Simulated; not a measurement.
# CaSe: which phonons feel the volume

CaSe, cubic, space group Fm3̄m (No. 225); a = 5.791 Å. Phonons computed with LDA from force constants that density-functional perturbation theory gave on 4 × 4 × 4 wavevectors (a plane-wave cutoff of 420 eV and 8 × 8 × 8 k-points).

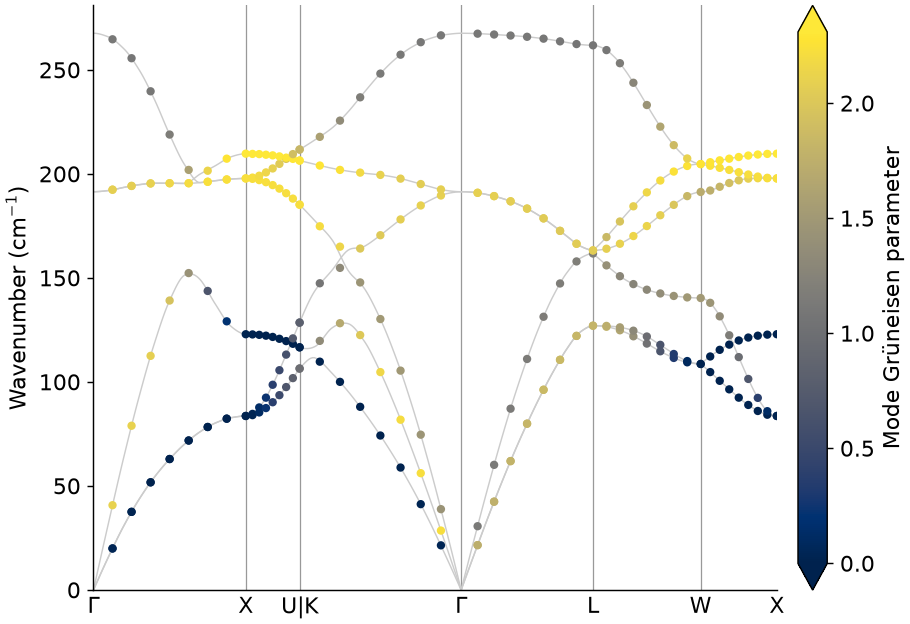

The Grüneisen parameter of a mode, −d ln ω / d ln V, tells how its frequency responds to a change of volume; here it comes from phonons at 98.5 and 101.5 % of the volume. Apart from Γ itself it runs on this path from −0.05 (between X and Γ, about 50 % of the way from X, 63.0 cm⁻¹) to 2.31 (at X, 210 cm⁻¹).

Measured cost: 1.7 min on 4 threads of Arm Neoverse V2, shared host (DFPT phonons, LDA, CaSe, 2 atoms, k-mesh 8×8×8, cutoff 420 eV, q-mesh 4×4×4).
